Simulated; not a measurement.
# Si: crystal structure

Si, orthorhombic, space group Cmmm (No. 65), with a = 2.633 Å, b = 4.534 Å and c = 2.446 Å. Cell and atoms were relaxed with LDA.

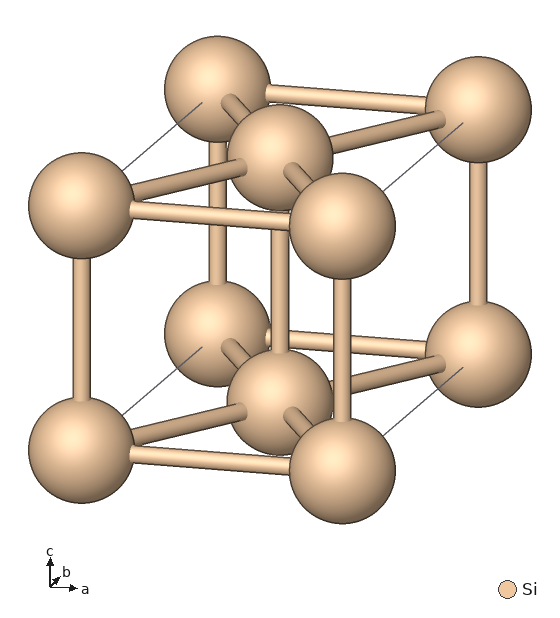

Around each Si lie eight Si, two at 2.45 Å and six at 2.62–2.63 Å. The bonds link all atoms into one three-dimensional net.

With 2 formula units in a cell of 29.2 Å³ the density is 3.19 g/cm³. Si normally takes another structure (Fd3̄m).

The underlying crystal structure is not the ambient form of Si, or its cell was measured under non-ambient conditions.

The run (cell relaxation, LDA, Si, 4 atoms, k-mesh 14×8×8, cutoff 420 eV) took 29 s on 4 threads of Arm Neoverse V2, shared host.
